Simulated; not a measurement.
**Lu_Zn in ZnO (P6_3mc), charge −1**

How does the lattice of ZnO (P6_3mc) respond to Lu_Zn at charge −1, and which states lie at the filling edge? The model is a cell of 72 host atoms with 1 Zn taken out and 1 Lu put in.

Calculated with an electronic-structure code; plane-wave PAW DFT, r2SCAN; relaxation and single points of a defect supercell at fixed charge in a uniform background.

### 1. The starting structure

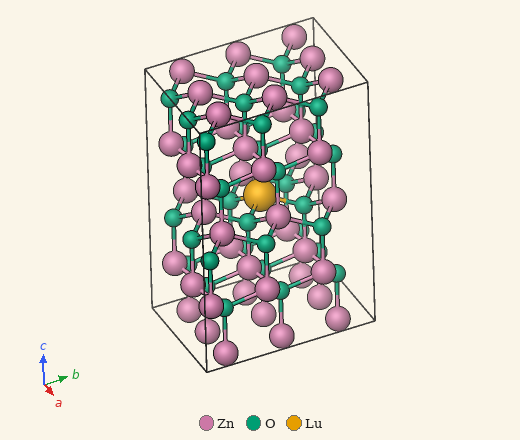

The cell as given, slightly off an axis (zinc pink, oxygen teal, lutetium orange). Some periodic images of atoms are drawn too.

The cell holds 72 atoms: 35 Zn, 36 O and 1 Lu. Its edges and angles: a = 9.705 Å, b = 9.705 Å, c = 10.424 Å, α = 90.0°, β = 90.0°, γ = 120.0°. It derives from ZnO (space group P6_3mc). Nearest the centre at fractional (0.444, 0.556, 0.500): Lu38 at 0.00 Å, O11 at 1.97 Å, O43 at 1.97 Å, O35 at 1.97 Å, O40 at 1.98 Å, Zn9 at 3.21 Å, Zn41 at 3.21 Å, Zn13 at 3.21 Å. The cell carries charge −1.

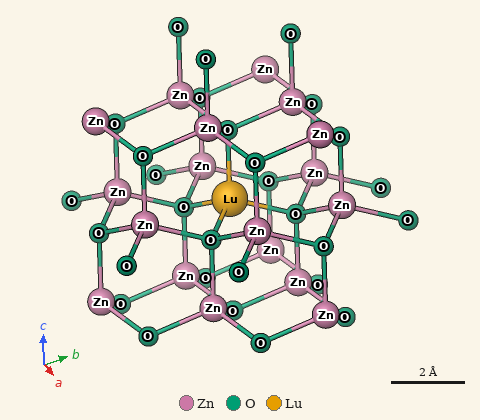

The atoms within 5 Å of the centre.

Known beforehand: the electronic dielectric constant, (5.30, 5.30, 5.34), and the static one, (10.07, 10.07, 10.93), from a response run on this crystal (DFPT, PBEsol) at that run's own cell.

The cell's shortest repeat is 9.7 Å.

### 2. Geometry, r2SCAN

Each atom starts 0.05 Å or so off its site in a random direction: a symmetric start keeps its symmetry, and would miss off-centre moves and Jahn–Teller distortions. Forces are taken at one point at (¼, ¼, ¼). The cell holds 1 electron more than the neutral one, with a uniform background that keeps it neutral on the whole.

The input, qm1.relax/input.yaml:

```yaml
crystal:
  lattice:
    - [9.70468648, 0.0, 0.0]
    - [-4.85234324, 8.40450503, 0.0]
    - [0.0, 0.0, 10.424417]
  atoms:
    - { symbol: Zn, position: [0.22222222, 0.11111111, 0.25020876] }
    - { symbol: Zn, position: [0.11111111, 0.22222222, 0.00020876] }
    - { symbol: O, position: [0.22222222, 0.11111111, 0.43994624] }
    - { symbol: O, position: [0.11111111, 0.22222222, 0.18994624] }
    - { symbol: Zn, position: [0.22222222, 0.11111111, 0.75020876] }
    - { symbol: Zn, position: [0.11111111, 0.22222222, 0.50020876] }
    - { symbol: O, position: [0.22222222, 0.11111111, 0.93994624] }
    - { symbol: O, position: [0.11111111, 0.22222222, 0.68994624] }
    - { symbol: Zn, position: [0.22222222, 0.44444444, 0.25020876] }
    - { symbol: Zn, position: [0.11111111, 0.55555556, 0.00020876] }
    - { symbol: O, position: [0.22222222, 0.44444444, 0.43994624] }
    - { symbol: O, position: [0.11111111, 0.55555556, 0.18994624] }
    - { symbol: Zn, position: [0.22222222, 0.44444444, 0.75020876] }
    - { symbol: Zn, position: [0.11111111, 0.55555556, 0.50020876] }
    - { symbol: O, position: [0.22222222, 0.44444444, 0.93994624] }
    - { symbol: O, position: [0.11111111, 0.55555556, 0.68994624] }
    - { symbol: Zn, position: [0.22222222, 0.77777778, 0.25020876] }
    - { symbol: Zn, position: [0.11111111, 0.88888889, 0.00020876] }
    - { symbol: O, position: [0.22222222, 0.77777778, 0.43994624] }
    - { symbol: O, position: [0.11111111, 0.88888889, 0.18994624] }
    - { symbol: Zn, position: [0.22222222, 0.77777778, 0.75020876] }
    - { symbol: Zn, position: [0.11111111, 0.88888889, 0.50020876] }
    - { symbol: O, position: [0.22222222, 0.77777778, 0.93994624] }
    - { symbol: O, position: [0.11111111, 0.88888889, 0.68994624] }
    - { symbol: Zn, position: [0.55555556, 0.11111111, 0.25020876] }
    - { symbol: Zn, position: [0.44444444, 0.22222222, 0.00020876] }
    - { symbol: O, position: [0.55555556, 0.11111111, 0.43994624] }
    - { symbol: O, position: [0.44444444, 0.22222222, 0.18994624] }
    - { symbol: Zn, position: [0.55555556, 0.11111111, 0.75020876] }
    - { symbol: Zn, position: [0.44444444, 0.22222222, 0.50020876] }
    - { symbol: O, position: [0.55555556, 0.11111111, 0.93994624] }
    - { symbol: O, position: [0.44444444, 0.22222222, 0.68994624] }
    - { symbol: Zn, position: [0.55555556, 0.44444444, 0.25020876] }
    - { symbol: Zn, position: [0.44444444, 0.55555556, 0.00020876] }
    - { symbol: O, position: [0.55555556, 0.44444444, 0.43994624] }
    - { symbol: O, position: [0.44444444, 0.55555556, 0.18994624] }
    - { symbol: Zn, position: [0.55555556, 0.44444444, 0.75020876] }
    - { symbol: Lu, position: [0.44444444, 0.55555556, 0.50020876] }
    - { symbol: O, position: [0.55555556, 0.44444444, 0.93994624] }
    - { symbol: O, position: [0.44444444, 0.55555556, 0.68994624] }
    - { symbol: Zn, position: [0.55555556, 0.77777778, 0.25020876] }
    - { symbol: Zn, position: [0.44444444, 0.88888889, 0.00020876] }
    - { symbol: O, position: [0.55555556, 0.77777778, 0.43994624] }
    - { symbol: O, position: [0.44444444, 0.88888889, 0.18994624] }
    - { symbol: Zn, position: [0.55555556, 0.77777778, 0.75020876] }
    - { symbol: Zn, position: [0.44444444, 0.88888889, 0.50020876] }
    - { symbol: O, position: [0.55555556, 0.77777778, 0.93994624] }
    - { symbol: O, position: [0.44444444, 0.88888889, 0.68994624] }
    - { symbol: Zn, position: [0.88888889, 0.11111111, 0.25020876] }
    - { symbol: Zn, position: [0.77777778, 0.22222222, 0.00020876] }
    - { symbol: O, position: [0.88888889, 0.11111111, 0.43994624] }
    - { symbol: O, position: [0.77777778, 0.22222222, 0.18994624] }
    - { symbol: Zn, position: [0.88888889, 0.11111111, 0.75020876] }
    - { symbol: Zn, position: [0.77777778, 0.22222222, 0.50020876] }
    - { symbol: O, position: [0.88888889, 0.11111111, 0.93994624] }
    - { symbol: O, position: [0.77777778, 0.22222222, 0.68994624] }
    - { symbol: Zn, position: [0.88888889, 0.44444444, 0.25020876] }
    - { symbol: Zn, position: [0.77777778, 0.55555556, 0.00020876] }
    - { symbol: O, position: [0.88888889, 0.44444444, 0.43994624] }
    - { symbol: O, position: [0.77777778, 0.55555556, 0.18994624] }
    - { symbol: Zn, position: [0.88888889, 0.44444444, 0.75020876] }
    - { symbol: Zn, position: [0.77777778, 0.55555556, 0.50020876] }
    - { symbol: O, position: [0.88888889, 0.44444444, 0.93994624] }
    - { symbol: O, position: [0.77777778, 0.55555556, 0.68994624] }
    - { symbol: Zn, position: [0.88888889, 0.77777778, 0.25020876] }
    - { symbol: Zn, position: [0.77777778, 0.88888889, 0.00020876] }
    - { symbol: O, position: [0.88888889, 0.77777778, 0.43994624] }
    - { symbol: O, position: [0.77777778, 0.88888889, 0.18994624] }
    - { symbol: Zn, position: [0.88888889, 0.77777778, 0.75020876] }
    - { symbol: Zn, position: [0.77777778, 0.88888889, 0.50020876] }
    - { symbol: O, position: [0.88888889, 0.77777778, 0.93994624] }
    - { symbol: O, position: [0.77777778, 0.88888889, 0.68994624] }
  host:
    repeats: [3, 3, 2]
    atoms:
      - { symbol: Zn, position: [0.66666667, 0.33333333, 0.50041752] }
      - { symbol: Zn, position: [0.33333333, 0.66666667, 0.00041752] }
      - { symbol: O, position: [0.66666667, 0.33333333, 0.87989248] }
      - { symbol: O, position: [0.33333333, 0.66666667, 0.37989248] }
total_charge: -1
basis:
  ecutwfc: 500
  xc_grid: 2
hamiltonian:
  xc: r2scan
  pseudopotentials: { kind: paw, paw: { folder: soft_1 } }
kpoints:
  mp_grid: { grid: [1, 1, 1], shift: [0.25, 0.25, 0.25] }
scf:
  occupations: { method: fixed }
  max_iter: 100
output:
  forces: true
  charged_corrections:
    epsilon: [5.3, 5.3, 5.34]
    static_epsilon: [10.07, 10.07, 10.93]
    defect_position: [0.444444, 0.555556, 0.500209]
relax:
  f_tol: 0.02
  max_steps: 80
  random_displacement: { amplitude: 0.05, seed: 1382 }
checkpoint:
  write: "../qm1.relax.run"
  compress: false
  write_wavefunctions: true
  write_every: 100000
```

Run with:

```console
$ dft run input.yaml --threads 4 --pin off --max-ram 15073MiB --backend cpu --events-out ev --progress --plain --runs-dir out
```

Numbers of over 12 decimals in the logs are rounded to 6 here.

Log:

```text
[... repeated set-up lines and file paths are left out, and long positions are rounded to six places ...]
Engine: dft, aarch64-unknown-linux-gnu
Pseudopotentials: kind: paw
Pseudopotential: Zn, paw, valence charge 12, recommended cutoff 500 eV (meta_gga), soft_1/Zn.paw
Pseudopotential: O, paw, valence charge 6, recommended cutoff 500 eV (meta_gga), soft_1/O.paw
Pseudopotential: Lu, paw, valence charge 25, recommended cutoff 500 eV (meta_gga), soft_1/Lu.paw
Functional definition: r2SCAN
  parameter k0 = 0.174
  parameter k1 = 0.065
  parameter a1 = 4.9479
  exchange = r2scan_x(k0 = k0, k1 = k1, a1 = a1)
  correlation = r2scan_c
Crystal: 72 atoms, lattice volume = 850.248 Å³
Basis set: ecut = 500 eV, 21561 PW (Γ), exchange–correlation on 144×144×160 points (8 copies of the dense FFT grid, shifted against one another)
Bands: 403, of which v1, the nominal top of the filled ones, is band 331 counted from 1 (330 counted from 0)
Symmetry: 1 space group operations
k-points: 1
Non-local potential: Zn, projectors of the file, l = 0: 2, l = 1: 2, l = 2: 3, l = 3: 1
Non-local potential: O, projectors of the file, l = 0: 2, l = 1: 2, l = 2: 1
Non-local potential: Lu, projectors of the file, l = 0: 3, l = 1: 2, l = 2: 2, l = 3: 3
PAW form: soft (Blöchl's): semilocal exchange-correlation on the pseudo side does not see the compensation charge
PAW frozen core: Zn, regenerated for the run's functional (the file was generated under x = pbe(κ = 0.804, μ = 0.219515), c = pbe(β = 0.066725))
PAW frozen core: O, regenerated for the run's functional (the file was generated under x = pbe(κ = 0.804, μ = 0.219515), c = pbe(β = 0.066725))
PAW frozen core: Lu, regenerated for the run's functional (the file was generated under x = pbe(κ = 0.804, μ = 0.219515), c = pbe(β = 0.066725))
PAW one-centre angular grid: Zn, 590 points (default); XC on 160 Gauss nodes
PAW one-centre angular grid: O, 302 points (default); XC on 160 Gauss nodes
PAW one-centre angular grid: Lu, 974 points (default); XC on 160 Gauss nodes
Initial density: superposition of atomic densities (chi_scale 0.1, normalization cell, long waves kept (reshape's long-wave potential 0.31 eV rms))
Initial wavefunctions: pseudopotential atomic-orbital guess
Functional: x = r2scan, c = r2scan; τ floored in thin density (d = 2e-4 eV/Å³)
SCF iter   1: F=—  HF=-151647.141922 eV  |F-HF|=—  |Δ(HF+E_count)|=         —  Δρ=1.16e-1  dr2=8.00e1  dr2_τ=2.30e0  ethr=3.10e-3  ⟨swp⟩=5.0  Hψ=1406  notcnv=0  defer=64
preconditioner: auto → Resta (q_TF=auto, 2.617 Å⁻¹)  ε∞=6.1  [insulator: Δε(μ)=0.063 eV  Ē_g=14.443 eV  n_scr=242 (ndim 8)  ℏωp=32.6 eV  f_vac=0.000  ε∞_Penn≈6.1]
SCF iter   2: F=—  HF=-151629.957956 eV  |F-HF|=—  |Δ(HF+E_count)|=    1.72e1  Δρ=3.02e-2  dr2=8.79e0  dr2_τ=4.65e-1  ethr=3.10e-3  ⟨swp⟩=4.0  Hψ=1150  notcnv=0  defer=69
SCF iter   3: F=—  HF=-151628.613583 eV  |F-HF|=—  |Δ(HF+E_count)|=    1.34e0  Δρ=2.24e-2  dr2=4.20e0  dr2_τ=9.30e-2  ethr=1.33e-3  ⟨swp⟩=6.0  Hψ=1153  notcnv=0  defer=70
SCF iter   4: F=—  HF=-151628.160926 eV  |F-HF|=—  |Δ(HF+E_count)|=   4.53e-1  Δρ=8.93e-3  dr2=4.48e-1  dr2_τ=4.42e-2  ethr=6.34e-4  ⟨swp⟩=5.0  Hψ=802  notcnv=0  defer=70
SCF iter   5: F=—  HF=-151628.179297 eV  |F-HF|=—  |Δ(HF+E_count)|=   1.84e-2  Δρ=5.77e-3  dr2=1.80e-1  dr2_τ=6.36e-3  ethr=6.76e-5  ⟨swp⟩=6.0  Hψ=897  notcnv=0  defer=70
SCF iter   6: F=—  HF=-151628.243884 eV  |F-HF|=—  |Δ(HF+E_count)|=   6.46e-2  Δρ=2.32e-3  dr2=4.97e-2  dr2_τ=2.66e-3  ethr=2.72e-5  ⟨swp⟩=4.0  Hψ=742  notcnv=0  defer=70
SCF iter   7: F=—  HF=-151628.245682 eV  |F-HF|=—  |Δ(HF+E_count)|=   1.80e-3  Δρ=8.24e-4  dr2=6.46e-3  dr2_τ=3.32e-4  ethr=7.51e-6  ⟨swp⟩=3.0  Hψ=1107  notcnv=0  defer=70
SCF iter   8: F=—  HF=-151628.245768 eV  |F-HF|=—  |Δ(HF+E_count)|=   8.54e-5  Δρ=4.60e-4  dr2=1.96e-3  dr2_τ=3.71e-5  ethr=9.76e-7  ⟨swp⟩=2.0  Hψ=667  notcnv=0  defer=70
SCF iter   9: F=—  HF=-151628.245805 eV  |F-HF|=—  |Δ(HF+E_count)|=   3.79e-5  Δρ=1.96e-4  dr2=1.94e-4  dr2_τ=1.50e-5  ethr=2.96e-7  ⟨swp⟩=3.0  Hψ=671  notcnv=0  defer=70
SCF iter  10: F=—  HF=-151628.245733 eV  |F-HF|=—  |Δ(HF+E_count)|=   7.23e-5  Δρ=6.47e-5  dr2=2.52e-5  dr2_τ=1.54e-6  ethr=2.93e-8  ⟨swp⟩=2.0  Hψ=663  notcnv=0  defer=70
SCF iter  11: F=-151628.245734 eV  HF=-151628.245744 eV  |F-HF|=1.02e-5  |Δ(HF+E_count)|=   1.13e-5  Δρ=3.93e-5  dr2=8.38e-6  dr2_τ=6.24e-7  ethr=1.51e-9  ⟨swp⟩=6.0  Hψ=1664  notcnv=0
SCF 1 converged in 11 iterations: F = -151628.245734 eV  dr2 = 8.38e-6
  greatest PAW one-centre occupation: 0.998 electrons in one spin orbital (limit 2), on the Lu atom at site 37 (counted from 0), in its partial waves of l = 0
relax step   1: F+E_penalty+E_count = -151628.24573429 eV  Δ(F+E_penalty+E_count) = +0.000e0 eV  max|allowed force component| = 1.485e0 eV/Å  Δτ_max = 0.0000 Å  (11 SCF iters, dr2 threshold 1.00e-5 eV, accepted)
[... the SCF cycles and remarks between the steps are left out from here to the last step ...]
relax step   2: F+E_penalty+E_count = -151629.30589980 eV  Δ(F+E_penalty+E_count) = -1.060e0 eV  max|allowed force component| = 7.988e-1 eV/Å  Δτ_max = 0.0752 Å  (7 SCF iters, dr2 threshold 1.00e-4 eV, accepted)
relax step   3: F+E_penalty+E_count = -151629.84500030 eV  Δ(F+E_penalty+E_count) = -5.391e-1 eV  max|allowed force component| = 8.835e-2 eV/Å  Δτ_max = 0.0996 Å  (7 SCF iters, dr2 threshold 3.99e-5 eV, accepted)
relax step   4: F+E_penalty+E_count = -151629.84250153 eV  Δ(F+E_penalty+E_count) = +2.499e-3 eV  max|allowed force component| = 2.016e-1 eV/Å  Δτ_max = 0.0197 Å  (8 SCF iters, dr2 threshold 4.88e-7 eV, rejected (line search))
relax step   5: F+E_penalty+E_count = -151629.84724277 eV  Δ(F+E_penalty+E_count) = -2.242e-3 eV  max|allowed force component| = 2.840e-2 eV/Å  Δτ_max = 0.0098 Å  (9 SCF iters, accepted)
SCF iter   1: F=—  HF=-151629.846560 eV  |F-HF|=—  |Δ(HF+E_count)|=         —  Δρ=3.19e-4  dr2=4.98e-4  dr2_τ=1.59e-3  ethr=3.90e-7  ⟨swp⟩=5.0  Hψ=920  notcnv=0  defer=70
SCF iter   2: F=—  HF=-151629.847065 eV  |F-HF|=—  |Δ(HF+E_count)|=   5.05e-4  Δρ=1.69e-4  dr2=1.10e-4  dr2_τ=3.89e-6  ethr=7.52e-8  ⟨swp⟩=2.0  Hψ=773  notcnv=0  defer=70
SCF iter   3: F=—  HF=-151629.847054 eV  |F-HF|=—  |Δ(HF+E_count)|=   1.14e-5  Δρ=6.01e-5  dr2=2.29e-5  dr2_τ=2.96e-6  ethr=1.66e-8  ⟨swp⟩=2.0  Hψ=667  notcnv=0  defer=69
SCF iter   4: F=—  HF=-151629.847780 eV  |F-HF|=—  |Δ(HF+E_count)|=   7.26e-4  Δρ=1.79e-5  dr2=2.15e-6  dr2_τ=1.16e-7  ethr=3.46e-9  ⟨swp⟩=2.0  Hψ=666  notcnv=0  defer=68
SCF iter   5: F=—  HF=-151629.847781 eV  |F-HF|=—  |Δ(HF+E_count)|=   1.57e-7  Δρ=5.44e-6  dr2=2.99e-7  dr2_τ=9.24e-9  ethr=3.24e-10  ⟨swp⟩=2.0  Hψ=667  notcnv=0  defer=68
SCF iter   6: F=—  HF=-151629.847781 eV  |F-HF|=—  |Δ(HF+E_count)|=   2.04e-8  Δρ=3.86e-6  dr2=1.18e-7  dr2_τ=2.26e-9  ethr=1.51e-11  ⟨swp⟩=5.0  Hψ=1649  notcnv=0
SCF iter   7: F=-151629.847781 eV  HF=-151629.847781 eV  |F-HF|=2.40e-8  |Δ(HF+E_count)|=   2.43e-8  Δρ=1.71e-6  dr2=2.72e-8  dr2_τ=7.12e-10  ethr=1.51e-11  ⟨swp⟩=5.0  Hψ=1413  notcnv=0
SCF 6 converged in 7 iterations: F = -151629.847781 eV  dr2 = 2.72e-8
relax step   6: F+E_penalty+E_count = -151629.84778058 eV  Δ(F+E_penalty+E_count) = -5.378e-4 eV  max|allowed force component| = 4.429e-3 eV/Å  Δτ_max = 0.0025 Å  (7 SCF iters, accepted)
NSCF: frozen V_eff on 1 k-points
the band table was solved once a step of the walk had ended and its energy, with any forces and stress, was formed, with the checks that follow a solve (1589 applications of the Hamiltonian). They found nothing against the state; [...]
iter 1 solved again at ethr=4.09e-12 eV; its pass at ethr=3.10e-3 eV (dr2=2.71e-8 eV) is discarded
SCF iter   1: F=—  HF=-151629.847781 eV  |F-HF|=—  |Δ(HF+E_count)|=         —  Δρ=1.71e-6  dr2=2.71e-8  dr2_τ=7.13e-10  ethr=4.09e-12  ⟨swp⟩=3.0  Hψ=1451  notcnv=0
SCF iter   2: F=-151629.847781 eV  HF=-151629.847781 eV  |F-HF|=8.09e-9  |Δ(HF+E_count)|=   5.30e-9  Δρ=8.88e-7  dr2=1.22e-8  dr2_τ=3.38e-10  ethr=4.09e-12  ⟨swp⟩=4.0  Hψ=1398  notcnv=0
SCF 7 converged in 2 iterations: F = -151629.847781 eV  dr2 = 1.22e-8
NSCF: frozen V_eff on 1 k-points
the band table was solved once a step of the walk had ended and its energy, with any forces and stress, was formed, with the checks that follow a solve (1190 applications of the Hamiltonian). They found nothing against the state; [...]
SCF converged after 2 iterations
Free energy (F): -151629.847781 eV
Harris-Foulkes:  -151629.847781 eV  (|F-HF|=8.09e-9)
Internal energy: -151629.847781 eV  (E = F + TS)
E sigma→0 (E₀):  -151629.847781 eV
Fermi energy:    9.825421 eV
--- Per-component energies (eV) ---
  E_band       = 906.895886
  E_kinetic    = 11649.386719
  E_local      = -85143.312866  (includes V_loc(G=0)·N_el)
  E_nonlocal   = 31655.943506
  E_hartree    = 32446.804099
  E_xc         = -5200.044697
  E_vxc        = -5748.576524  (∫ρ·V_xc dr)
  E_paw        = -80514.975799  (= ΣΔE_a)
  E_vpaw       = -16738.410496  (= ΣTr[D̂ρ^β])
  E_aug_tail   = 0.011625  (compensation charges beyond the density's cutoff)
  E_vtau       = 338.250807  (kinetic-family band-sum trace: ∫τ·v_τ [+ j·A + Jᵃ·Aᵃ] dr)
  E_ewald      = -56516.792003
  E_core_change = -6.868366  (= ΣΔE_core)
  E_smearing   = -0.000000  (= −TS)
  E_closure    = -0.000000  (closes the sum)
  E_deformation_potential = -14.546355  (in the stress; not in F)
  Σ components = -151629.847781   (vs F -151629.847781, Δ=0.00e0)
--- Forces (eV/Å), atoms counted from 1 ---
  atom   1  Zn    -0.00148778     0.00023619     0.00006263
  atom   2  Zn     0.00056637    -0.00101156    -0.00044973
  [... 6 atoms left out ...]
  atom   9  Zn    -0.00259167    -0.00366352    -0.00257957
  [... 1 atom left out ...]
  atom  11  O      0.00242155    -0.00064603     0.00244370
  [... 1 atom left out ...]
  atom  13  Zn    -0.00077057     0.00159729     0.00160229
  [... 19 atoms left out ...]
  atom  33  Zn     0.00072531    -0.00296054     0.00033262
  [... 1 atom left out ...]
  atom  35  O     -0.00193282     0.00149539     0.00370269
  [... 2 atoms left out ...]
  atom  38  Lu     0.00204634    -0.00057603    -0.00315663
  [... 1 atom left out ...]
  atom  40  O      0.00119530     0.00029070    -0.00190670
  atom  41  Zn     0.00188677     0.00177619    -0.00141985
  [... 1 atom left out ...]
  atom  43  O      0.00076907    -0.00070910     0.00472574
  [... 1 atom left out ...]
  atom  45  Zn     0.00209407    -0.00026854     0.00015043
  [... 27 atoms left out ...]
  max |Σ_I F_I| component: 2.14e-2 eV/Å
--- Charged-cell corrections in eV (Makov–Payne, q = -1.000 e, ε = [10.070, 10.070, 10.930]) ---
  F (periodic)     = -151629.847781  (uncorrected; the corrections below are reported, never added to it)
  E_corr1          = +0.209311  (monopole, q²α_M/2ε̄L, of the cell on which ε is isotropic)
  F Makov-Payne    = -151629.638469  (F + E_corr1; no measured alignment; for a localised charge, not one spread in a band: unchecked)
  no potential alignment in this run, which stands beside a crystal: run the host's input off dft write-host-input, and read the two finished runs by dft place-levels (neither reads a slab, a wire or a sheet, whose cell leaves a vacuum)
--- Band table (eV) ---
  k-point 0: bands = ["-48.3054", "-18.7300", "-18.7273", "-18.6884", [... 395 left out ...] "17.7517", "17.8421", "17.9177", "18.0858"]
--- Relaxed structure (6 steps of the walk, 5 accepted, 0 SCFs on fresh bases) ---
  F+E_penalty+E_count = -151629.84778058 eV   max|allowed force component| = 4.429e-3 eV/Å
  atoms:
    - { symbol: Zn, position: [0.221474, 0.110521, 0.249889] }
    - { symbol: Zn, position: [0.110101, 0.219736, -0.000680] }
    [... 6 atoms left out ...]
    - { symbol: Zn, position: [0.214099, 0.440851, 0.243414] }
    [... 1 atom left out ...]
    - { symbol: O, position: [0.208110, 0.437344, 0.435959] }
    [... 1 atom left out ...]
    - { symbol: Zn, position: [0.217660, 0.442679, 0.757378] }
    [... 19 atoms left out ...]
    - { symbol: Zn, position: [0.559102, 0.440932, 0.243558] }
    [... 1 atom left out ...]
    - { symbol: O, position: [0.562640, 0.437855, 0.436483] }
    [... 2 atoms left out ...]
    - { symbol: Lu, position: [0.443857, 0.555237, 0.495221] }
    [... 1 atom left out ...]
    - { symbol: O, position: [0.443933, 0.555633, 0.696091] }
    - { symbol: Zn, position: [0.558930, 0.785464, 0.243286] }
    [... 1 atom left out ...]
    - { symbol: O, position: [0.562471, 0.791140, 0.435949] }
    [... 1 atom left out ...]
    - { symbol: Zn, position: [0.556976, 0.781994, 0.757395] }
    [... 27 atoms left out ...]
```

It took 3.9 min on 4 threads of Arm Neoverse V2, shared host; peak memory 2.9 GiB; 15 min of CPU time.

(Continued in part 2 of 2.)

[Logs are printed without paths, hosts, clocks, repeated set-up lines and the standing remarks that a program may print on its own settings, such as how far it seeks lower states.]

[Hosts, paths, dates, database ids (printed as entryN), source tags and the programs' standing remarks are cut or masked in the printed files.]

[A defect's name tells the site on which it was built; relaxed atoms can leave that site.]

[For some hosts the program warned that the k-mesh of the response run may be too coarse for force constants and the static dielectric constant; such warnings are not shown here.]
